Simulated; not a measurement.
C: single-point calculation

The run: single-point calculation of C (slab, 6 atoms in the cell). Method and program: DFT, PBEsol, plane waves, PAW, PAW set soft_1, no spin polarisation.

The structure derives from an entry of the Crystallography Open Database. Figures and captions count atoms from 1; the log counts them from 0 in places.

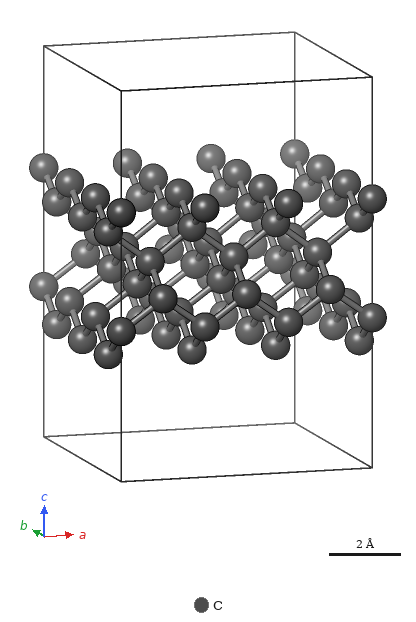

**Figure 1.** The input geometry (ball-and-stick view of the 3 × 3 repeat of the cell, with the vacuum cut short, seen slightly off an axis). An atom can appear more than once, as a periodic image. Near neighbours in the periodic cell (some may lie outside the picture): C has 2 C at 1.47 to 1.53 Å; C has 4 C at 1.47 to 1.55 Å.

The input
```yaml
crystal:
  lattice:
    - [2.4971461636, 0.0, 0.0]
    - [0.0, 2.4971461636, 0.0]
    - [0.0, 0.0, 18.4143724648]
  atoms:
    - { symbol: C, position: [0.0, 0.5, 0.3801378523] }
    - { symbol: C, position: [0.0, 0.0, 0.4280827114] }
    - { symbol: C, position: [0.5, 0.0, 0.4760275705] }
    - { symbol: C, position: [0.5, 0.5, 0.5229567138] }
    - { symbol: C, position: [0.0, 0.5, 0.5732753683] }
    - { symbol: C, position: [0.0, 0.0, 0.6151431973] }
kpoints:
  mp_grid: { grid: [11, 11, 1] }
hamiltonian:
  xc: pbesol
  pseudopotentials: { kind: paw, paw: { folder: soft_1 } }
scf:
  occupations: { method: gaussian, width: 0.05 }
output:
  forces: true
  eigenvalues: true
efield:
  axis: 3
  dipole_correction: true
  ramp_width: 0.04
```

Machine: 2 threads of Arm Neoverse V1, 24 GiB of memory available, shared host.

Command:
```bash
dft run input.yaml --threads 2 --pin off --max-ram 6144MiB --backend cpu --events-out ev --progress --plain --runs-dir out
```

The program's output
```
Warning: [file] the record states the generating functional pbe (its physics header spells it `PBE`), which answers neither for hamiltonian.xc's functional nor for the pbesol family's — results may be inconsistent (PPs are generated against a specific XC)
Engine: dft, aarch64-unknown-linux-gnu
Pseudopotentials: kind: paw
Pseudopotential: C, paw, valence charge 4, recommended cutoff 420 eV (normal), [file]
Functional definition: PBEsol
  exchange = pbesol_x
  correlation = pbesol_c
Crystal: 6 atoms, lattice volume = 114.827 Å³
Basis set: ecut = 420 eV, 2221 PW (Γ), exchange–correlation on 36×36×250 points (8 copies of the dense FFT grid, shifted against one another)
Bands: 18, of which v1, the nominal top of the filled ones, is band 12 counted from 1 (11 counted from 0)
Symmetry: 4 space group operations
Space group: Pmm2 (ITA 25), of the structure as read, at distance tolerance 4.9e-5 Å
k-points: 36 of 121
Non-local potential: C, projectors of the file, l = 0: 2, l = 1: 2, l = 2: 1
PAW form: soft (Blöchl's): semilocal exchange-correlation on the pseudo side does not see the compensation charge
PAW frozen core: C, regenerated for the run's functional, and the local potential with it (the file was generated under x = pbe(κ = 0.804, μ = 0.2195149727645171), c = pbe(β = 0.06672455060314922))
PAW one-centre angular grid: C, 110 points (default); XC on 64 Gauss nodes
Initial density: superposition of atomic densities (neutral atoms: chi_scale 0, normalization atom)
Initial wavefunctions: pseudopotential atomic-orbital guess
Functional: x = pbesol(κ = 0.804, μ = 0.12345679012345678), c = pbesol(β = 0.046)
SCF iter   1: F=—  HF=-1474.440490 eV  |F-HF|=—  |Δ(HF+E_count)|=         —  Δρ=7.14e-2  dr2=4.34e0  ethr=3.10e-3  p=-0.000 e·Å  D=-1.19e-6 V/Å  ΔV_dip=0.00 eV  dr2_dipole=2.38e-4  V_vac-E_F(+/−)=8.48/8.48 eV  ⟨swp⟩=8.9  Hψ=4754  notcnv=0
efield: sawtooth ramp at fractional position 0.9776 (placed from the atoms, in the widest stretch of the axis that holds none; the zero of the levels goes with the place), width 0.0400; the density the first Hamiltonian is built on has a dipole p = -0.000 e·Å; the dipole correction subtracts the counter field D = -1.19e-6 V/Å, which shifts the + side's vacuum level by +0.00 eV against the − side's; the planar-averaged density in the ramp window peaks in size at 7.6e-7 e/Å³
preconditioner: auto → LDOS  [metal: Δε(μ)=0.030 eV  Ē_g=14.778 eV  σ=0.050 eV  W_gap=0.33  n_scr=12 (ndim 8)  ℏωp=17.0 eV  f_vac=0.583  D(μ)=1.12/eV (n_scr^D=6)  β→1.0]
SCF iter   2: F=—  HF=-1473.053897 eV  |F-HF|=—  |Δ(HF+E_count)|=    1.39e0  Δρ=1.83e-2  dr2=2.82e-1  ethr=3.10e-3  p=0.001 e·Å  D=1.81e-3 V/Å  ΔV_dip=-0.03 eV  dr2_dipole=6.00e-3  V_vac-E_F(+/−)=7.53/7.56 eV  ⟨swp⟩=3.9  Hψ=2003  notcnv=0  defer=56
SCF iter   3: F=—  HF=-1472.968003 eV  |F-HF|=—  |Δ(HF+E_count)|=   8.59e-2  Δρ=3.58e-3  dr2=1.64e-2  ethr=1.18e-3  p=0.002 e·Å  D=3.29e-3 V/Å  ΔV_dip=-0.06 eV  dr2_dipole=9.34e-4  V_vac-E_F(+/−)=7.53/7.59 eV  ⟨swp⟩=2.5  Hψ=1473  notcnv=0  defer=55
SCF iter   4: F=—  HF=-1472.965237 eV  |F-HF|=—  |Δ(HF+E_count)|=   2.77e-3  Δρ=9.26e-4  dr2=3.78e-3  ethr=6.82e-5  p=0.004 e·Å  D=6.90e-3 V/Å  ΔV_dip=-0.13 eV  dr2_dipole=5.31e-4  V_vac-E_F(+/−)=7.43/7.56 eV  ⟨swp⟩=2.8  Hψ=1306  notcnv=0  defer=55
SCF iter   5: F=—  HF=-1472.964676 eV  |F-HF|=—  |Δ(HF+E_count)|=   5.60e-4  Δρ=3.76e-4  dr2=6.71e-4  ethr=1.58e-5  p=0.006 e·Å  D=9.86e-3 V/Å  ΔV_dip=-0.18 eV  dr2_dipole=1.26e-4  V_vac-E_F(+/−)=7.33/7.51 eV  ⟨swp⟩=2.7  Hψ=883  notcnv=0  defer=55
SCF iter   6: F=—  HF=-1472.964578 eV  |F-HF|=—  |Δ(HF+E_count)|=   9.79e-5  Δρ=1.26e-4  dr2=3.53e-5  ethr=2.80e-6  p=0.008 e·Å  D=1.29e-2 V/Å  ΔV_dip=-0.24 eV  dr2_dipole=8.38e-6  V_vac-E_F(+/−)=7.26/7.50 eV  ⟨swp⟩=2.6  Hψ=971  notcnv=0  defer=55
SCF iter   7: F=—  HF=-1472.964552 eV  |F-HF|=—  |Δ(HF+E_count)|=   2.65e-5  Δρ=4.12e-5  dr2=2.69e-6  ethr=1.47e-7  p=0.009 e·Å  D=1.37e-2 V/Å  ΔV_dip=-0.25 eV  dr2_dipole=6.47e-7  V_vac-E_F(+/−)=7.24/7.49 eV  ⟨swp⟩=2.2  Hψ=1089  notcnv=0  defer=55
SCF iter   8: F=—  HF=-1472.964553 eV  |F-HF|=—  |Δ(HF+E_count)|=   8.61e-7  Δρ=1.48e-5  dr2=2.33e-7  ethr=1.12e-8  p=0.009 e·Å  D=1.41e-2 V/Å  ΔV_dip=-0.26 eV  dr2_dipole=2.29e-8  V_vac-E_F(+/−)=7.24/7.50 eV  ⟨swp⟩=2.2  Hψ=1030  notcnv=0  defer=55
SCF iter   9: F=-1472.964553 eV  HF=-1472.964553 eV  |F-HF|=3.45e-8  |Δ(HF+E_count)|=   1.16e-7  Δρ=5.69e-6  dr2=5.46e-8  ethr=4.17e-10  p=0.009 e·Å  D=1.42e-2 V/Å  ΔV_dip=-0.26 eV  dr2_dipole=1.03e-10  V_vac-E_F(+/−)=7.23/7.50 eV  ⟨swp⟩=15.5  Hψ=4354  notcnv=0
SCF 1 converged in 9 iterations: F = -1472.964553 eV  dr2 = 5.46e-8
  greatest PAW one-centre occupation: 0.664 electrons in one spin orbital (limit 2), on the C atom at site 5 (counted from 0), in its partial waves of l = 0
```

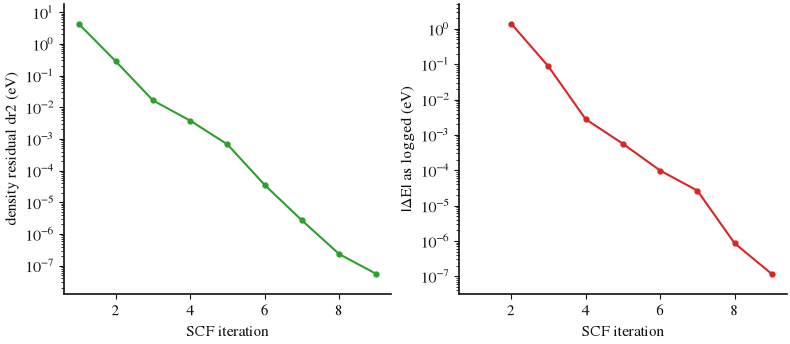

**Figure 2.** Convergence of the self-consistent field: density residual dr2 and size of the energy change against the SCF iteration. The residual falls at every step.

```
SCF converged after 9 iterations
Free energy (F): -1472.964553 eV
Harris-Foulkes:  -1472.964553 eV  (|F-HF|=3.45e-8)
Internal energy: -1472.961640 eV  (E = F + TS)
E sigma→0 (E₀):  -1472.963096 eV
Entropy (-TS):   -0.002913 eV (-0.486 meV/atom)
Fermi energy:    -1.249620 eV
Dipole field:    D = 0.014212 V/Å  (p = 0.009018 e·Å, saw-weighted, corrected)
Work function:   Φ+ = 7.2343 eV   Φ− = 7.4960 eV
Levels:          The Fermi level and band energies are counted from a zero that moves with the ramp; work functions are not
--- Per-component energies (eV) ---
  E_band       = -226.503062
  E_kinetic    = 520.275526
  E_local      = -13267.555783  (includes V_loc(G=0)·N_el)
  E_nonlocal   = 140.720707
  E_hartree    = 6384.295423
  E_xc         = -277.669562
  E_vxc        = -343.352687  (∫ρ·V_xc dr)
  E_paw        = -575.075234  (= ΣΔE_a)
  E_vpaw       = -45.175465  (= ΣTr[D̂ρ^β])
  E_aug_tail   = 0.000108  (compensation charges beyond the density's cutoff)
  E_efield     = 0.000064  (sawtooth field / dipole correction)
  E_vefield    = -0.010110  (∫n·V_field dr)
  E_ewald      = 5601.920509
  E_core_change = 0.126603  (= ΣΔE_core)
  E_smearing   = -0.002913  (= −TS)
  E_closure    = 0.000000  (closes the sum)
  Σ components = -1472.964553   (vs F -1472.964553, Δ=0.00e0)
--- Forces (eV/Å), atoms counted from 1 ---
  atom   1  C      0.00000000     0.00000000     2.07321703
  atom   2  C      0.00000000     0.00000000    -2.78875991
  atom   3  C      0.00000000     0.00000000     0.40034187
  atom   4  C      0.00000000     0.00000000    -0.01891945
  atom   5  C      0.00000000     0.00000000     0.01839340
  atom   6  C      0.00000000     0.00000000     0.31586752
  max |Σ_I F_I| component: 1.40e-4 eV/Å
--- Band table (eV; the first three rows and the last of 36) ---
  k-point 0: bands = ["-22.3466", "-19.6100", "-15.5977", "-10.7893", "-7.2978", "-6.8706", "-6.0881", "-5.1742", "-4.2388", "-2.5333", "-2.1040", "-0.8624", "1.5128", "3.4604", "3.6002", "3.7697", "5.0960", "5.7812"]
  k-point 1: bands = ["-22.1928", "-19.4636", "-15.4558", "-10.7847", "-8.0171", "-6.7470", "-6.4837", "-5.5360", "-4.1607", "-3.3111", "-1.9671", "-0.8969", "1.6361", "3.6920", "3.9088", "4.2219", "5.7110", "5.9417"]
  k-point 2: bands = ["-21.7328", "-19.0286", "-15.0314", "-11.2189", "-9.0903", "-8.1357", "-6.3870", "-5.5447", "-4.9209", "-3.9561", "-1.7814", "-1.3607", "1.9843", "3.4713", "4.5877", "5.5512", "6.1172", "6.6198"]
  k-point 35: bands = ["-15.1204", "-14.0315", "-13.6623", "-12.9073", "-12.2430", "-11.4426", "-9.3044", "-8.8275", "-8.2272", "-7.7361", "-3.2158", "-2.6944", "-1.4135", "-1.1963", "5.6855", "6.1016", "6.7885", "7.1841"]
```

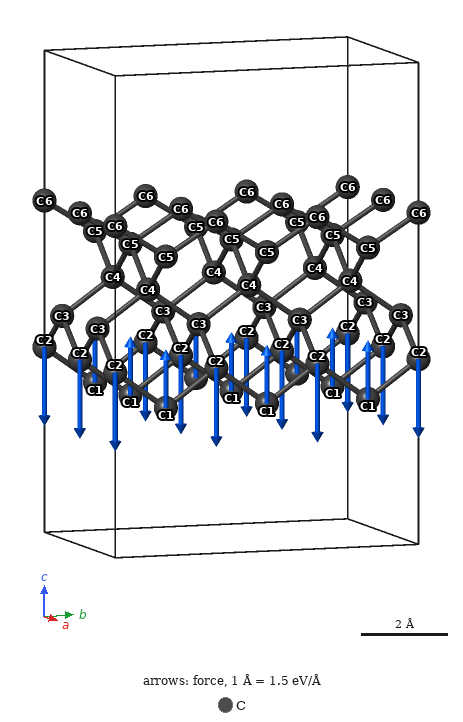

**Figure 3.** Forces on the atoms as blue arrows (ball-and-stick view of the 2 × 3 repeat of the cell, with the vacuum cut short, seen slightly off an axis; atoms are numbered from 1 in the order of the input); the smallest are left out. The largest act on C2 (2.79 eV/Å); C1 (2.07 eV/Å). The geometry is not a stationary point of this energy.

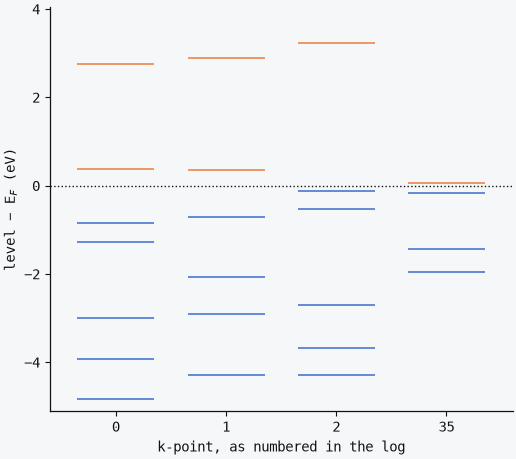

**Figure 4.** Kohn–Sham levels near the Fermi level (dotted) at the few k-points that the log prints; levels within 0.02 eV of each other stand side by side. The system is metallic on the full mesh.

Summary

| quantity | value |
| --- | --- |
| outcome | converged |
| electrons treated | 24 |
| free energy | −1472.9646 eV |
| Fermi energy | −1.250 eV |
| gap on the k-point mesh | none (metallic) |
| largest force (length of the vector) | 2.789 eV/Å |
| wall time | 4.9 s (CPU time 9.5 s) |
| peak memory | 0.32 GiB |

Notes

Settings chosen away from the usual ones: hamiltonian.xc set to pbesol (from lda); basis.ecutwfc removed. The program warns: the PAW datasets were made with another functional.
